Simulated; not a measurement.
CH3BGe: single-point calculation

- system: CH3BGe
- method: RKS B3LYP-D4/def2-TZVPP

The geometry comes from this level: PBE0-D4/def2-TZVP.

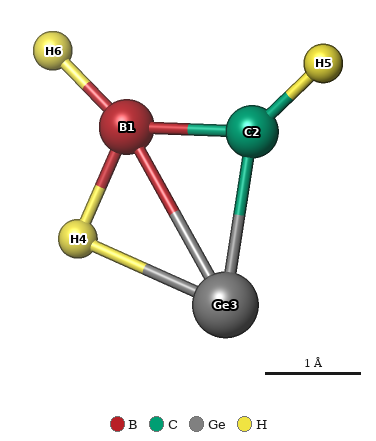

**Figure 1.** The input geometry (ball-and-stick view, seen at a tilt; atoms are numbered from 1 in the order of the input). Sticks mark near contacts. Bond lengths as drawn: B–C 1.45 Å, B–Ge 2.22 Å, B–H 1.19 to 1.29 Å, C–Ge 1.84 Å, C–H 1.08 Å and Ge–H 1.86 Å.

Input:
```yaml
crystal:
  periodic: [false, false, false]
  atoms:
    - {symbol: B, position_ang: [-0.392383, 0.426932, -0.033533]}
    - {symbol: C, position_ang: [0.911713, -0.196331, 0.102403]}
    - {symbol: Ge, position_ang: [-0.051965, -1.768453, 0.085951]}
    - {symbol: H, position_ang: [-1.348255, -0.442812, -0.078476]}
    - {symbol: H, position_ang: [1.930913, 0.145565, 0.173855]}
    - {symbol: H, position_ang: [-0.872449, 1.514430, -0.119142]}
basis:
  gaussian: {orbitals: def2-TZVPP}
hamiltonian: {xc: {name: B3LYP}, dispersion: d4}
```

Launched with:
```bash
dft run in.yaml --threads 2 --pin off --events-out ev --progress --plain --max-ram 4352MiB
```

What the program printed:
```
Functional definition: B3LYP
  name "B3LYP"
  cite "Stephens, Devlin, Chabalowski & Frisch, J. Phys. Chem. 98, 11623 (1994) doi:10.1021/j100096a001"
  cite "Becke, Phys. Rev. A 38, 3098 (1988) doi:10.1103/PhysRevA.38.3098"
  cite "Lee, Yang & Parr, Phys. Rev. B 37, 785 (1988) doi:10.1103/PhysRevB.37.785"
  cite "Vosko, Wilk & Nusair, Can. J. Phys. 58, 1200 (1980) doi:10.1139/p80-159"
  parameter a0 = 0.2
  parameter ax = 0.72
  parameter ac = 0.81
  exchange = (1 - a0 - ax)*slater_x + ax*b88_x + a0*exact_x
  correlation = (1 - ac)*vwn_rpa_c + ac*lyp_c
915 factors; their error is unknown
mean field evaluation 1: about -58268.8661 eV, gradient 6.9e1 eV
mean field evaluation 2: about -58205.8360 eV, gradient 1.4e2 eV
mean field evaluation 4: about -58280.6298 eV, gradient 1.1e1 eV
mean field evaluation 8: about -58281.0094 eV, gradient 2.1e-1 eV
mean field evaluation 16: about -58281.2221 eV, gradient 6.6e-5 eV
mean field -58281.22208046 eV, -2141.7954070259 hartree, gradient 6.6e-5 eV, S^2 0.000000; 0 other end points of the search recorded, 0 dependent functions left out
reference -58281.22229943 eV, -2141.7954150726 hartree; 23, 23 occupied and 129, 129 virtual orbitals, 915 factors
Total energy: -58281.40526698 eV, -2141.8021390063 hartree
```

Results in brief:

| quantity | value |
| --- | --- |
| outcome | converged |
| total energy | −58281.4053 eV |
| mean-field energy | −58281.2223 eV |
| dispersion energy | −0.1830 eV |
| SCF solution under orbital rotations | stable |
| hardware | 2 threads of Arm Neoverse V1, 23 GiB of memory available, shared host |
| wall time | 2.2 s (CPU time 4.2 s) |
| peak memory | 0.28 GiB |
